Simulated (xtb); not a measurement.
**C2H5Br (bromoethane) at GFN2-xTB**

We compute a structure relaxation of C2H5Br (bromoethane). 

Program for the calculation: xtb 6.7.1 later snapshot.

1 further run of the same task is left out (set aside as unsound or not needed).

**The experiment to reproduce.**

NIST CCCBDB quotes, for the gas: dipole moment 2.03 D; mean polarisability 49.13 bohr³.

The results are compared with them further down.

## Step 1: The structure to begin with

The species is C2H5Br (8 atoms), meant as a singlet with charge 0. SMILES: `CCBr`. The coordinates come from a PBE0-D4/def2-TZVP relaxation. The run starts from this shape.

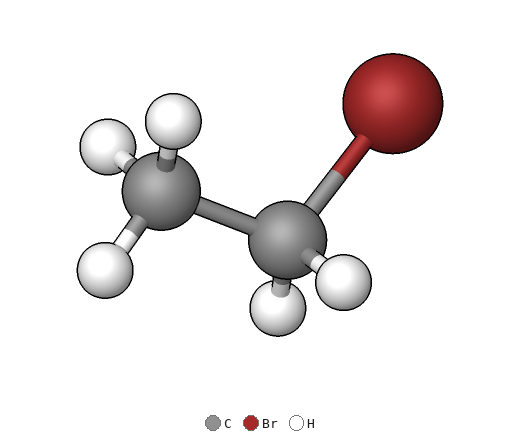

Viewed from a chosen angle; carbon grey, bromine red, hydrogen white.

## Step 2: A geometry optimisation at GFN2-xTB

Input file .CHRG:

```
0
```

Input file .UHF:

```
0
```

Input file coord:

```
$coord
     -0.810881480077      1.115127386142     -0.621341949777  c
      0.459203448284     -1.207912938861      0.420464062729  c
      3.769058755566     -0.422164816241      1.837569683586  br
     -2.657332876449      0.597909345832     -1.397074523936  h
      0.307836385702      1.966071060061     -2.129154424616  h
     -1.101332385432      2.530910198711      0.848487029957  h
      0.810314562240     -2.627286231067     -1.025176422609  h
     -0.602633661143     -2.060935311517      1.960779826912  h
$end
```

The run is started by

```console
xtb --gfn 2 --opt --parallel 1 -- coord | tee xtb.out
```

Log:

```text
* xtb version 6.7.1
[...]
          :  # basis functions                  23          :
[...]
          :  # electrons                        20          :
[...]
          :  Hamiltonian                  GFN2-xTB          :
[...]
          :  net charge                          0          :
          :  unpaired electrons                  0          :
[...]
   *** convergence criteria satisfied after 11 iterations ***
[...]
   *** GEOMETRY OPTIMIZATION CONVERGED AFTER 5 ITERATIONS ***
[...]
   *** convergence criteria satisfied after 3 iterations ***
[...]
         ::                     SUMMARY                     ::
         :::::::::::::::::::::::::::::::::::::::::::::::::::::
         :: total energy             -10.911561448266 Eh    ::
         :: gradient norm              0.000101769527 Eh/a0 ::
         :: HOMO-LUMO gap              5.116216380654 eV    ::
         ::.................................................::
         :: SCC energy               -11.016204003024 Eh    ::
         :: -> isotropic ES            0.006579464993 Eh    ::
         :: -> anisotropic ES          0.001614795319 Eh    ::
         :: -> anisotropic XC          0.002132827454 Eh    ::
         :: -> dispersion             -0.003362225676 Eh    ::
         :: repulsion energy           0.104642554758 Eh    ::
         :: add. restraining           0.000000000000 Eh    ::
         :: total charge               0.000000000000 e     ::
         :::::::::::::::::::::::::::::::::::::::::::::::::::::
[...]
        10        2.0000           -0.4043013             -11.0016 (HOMO)
        11                         -0.2162838              -5.8854 (LUMO)
[...]
     #   Z          covCN         q      C6AA      α(0)
     1   6          3.813    -0.101    22.422     6.740
     2   6          3.739     0.029    20.160     6.407
     3  35          0.979    -0.197   190.480    22.253
     4   1          0.925     0.046     2.375     2.410
     5   1          0.925     0.055     2.253     2.347
     6   1          0.925     0.055     2.253     2.347
     7   1          0.926     0.056     2.244     2.342
     8   1          0.926     0.056     2.244     2.342
[...]
     #   Z sym  total        # sym  WBO       # sym  WBO       # sym  WBO
 ---------------------------------------------------------------------------
     1   6      3.992 --     2      1.033     6      0.986     5      0.986
                             4      0.977
     2   6      3.955 --     1      1.033     8      0.980     7      0.980
                             3      0.960
     3  35      1.006 --     2      0.960
     4   1      0.998 --     1      0.977
     5   1      0.997 --     1      0.986
     6   1      0.997 --     1      0.986
     7   1      0.997 --     2      0.980
     8   1      0.997 --     2      0.980
 ---------------------------------------------------------------------------
[...]
molecular dipole:
                 x           y           z       tot (Debye)
 q only:       -0.802      -0.058      -0.369
   full:       -1.393      -0.239      -0.614       3.916
molecular quadrupole (traceless):
[...]
          | TOTAL ENERGY              -10.911561448266 Eh   |
          | GRADIENT NORM               0.000101769527 Eh/α |
          | HOMO-LUMO GAP               5.116216380654 eV   |
           -------------------------------------------------
[...]
```

Standard error:

```text
normal termination of xtb
```

Wall time 0.03 s (1 thread of Arm Neoverse V2, shared host).

Steps, from the record of the run:

| step | energy from the first frame kept (eV) |
| --- | --- |
| 0 | 0.0000 |
| 1 | -0.0026 |
| 2 | -0.0035 |
| 3 | -0.0035 |
| 4 | -0.0036 |

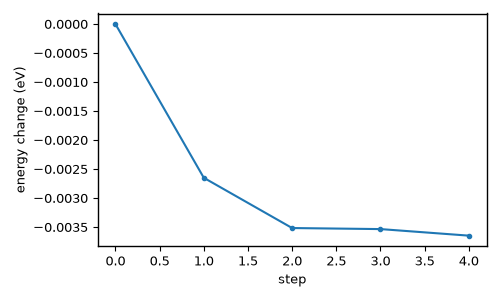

Energy along the run.

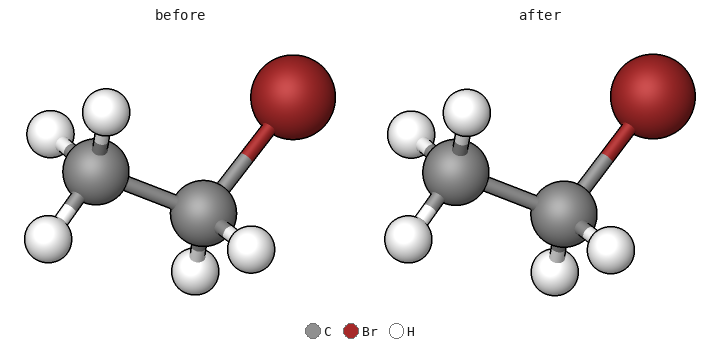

Before and after, at one scale.

After the run. Bond lengths: C1–C2 1.513 Å, C2–Br3 1.960 Å, C1–H4 1.089 Å, C1–H5 1.088 Å, C1–H6 1.088 Å, C2–H7 1.089 Å, C2–H8 1.089 Å. Some angles: C1–C2–Br3 111.0°, C1–C2–H7 111.9°, C1–C2–H8 111.9°, Br3–C2–H7 105.9°, Br3–C2–H8 105.9°, C2–C1–H4 109.4°, C2–C1–H5 110.8°, C2–C1–H6 110.8°, H7–C2–H8 109.8°, H4–C1–H5 108.7°.

## Step 3: Outcome

Level: GFN2-xTB.

| quantity | value |
| --- | --- |
| total energy at the end | -10.91156 Eh |
| dipole moment | 3.92 D |
| HOMO energy | -11.00 eV |
| LUMO energy | -5.89 eV |
| HOMO–LUMO gap | 5.12 eV |
| dispersion energy | -8.83 kJ/mol |
| mean polarisability (D4 model) | 47.2 bohr³ |

At the final geometry: Bond lengths: C1–C2 1.513 Å, C2–Br3 1.960 Å, C1–H4 1.089 Å, C1–H5 1.088 Å, C1–H6 1.088 Å, C2–H7 1.089 Å, C2–H8 1.089 Å. Some angles: C1–C2–Br3 111.0°, C1–C2–H7 111.9°, C1–C2–H8 111.9°, Br3–C2–H7 105.9°, Br3–C2–H8 105.9°, C2–C1–H4 109.4°, C2–C1–H5 110.8°, C2–C1–H6 110.8°, H7–C2–H8 109.8°, H4–C1–H5 108.7°. The optimisation took 5 steps and changed the energy by -0.004 eV. Mulliken charges run from -0.20 on Br3 to +0.06 on H7. Experiment gives 2.03 D for the dipole moment (NIST CCCBDB), so the computed value is 1.89 D (93 %) too high. Experiment gives 49.1 bohr³ for the mean polarisability (NIST CCCBDB), so the computed value is 1.9 bohr³ (4 %) too low.
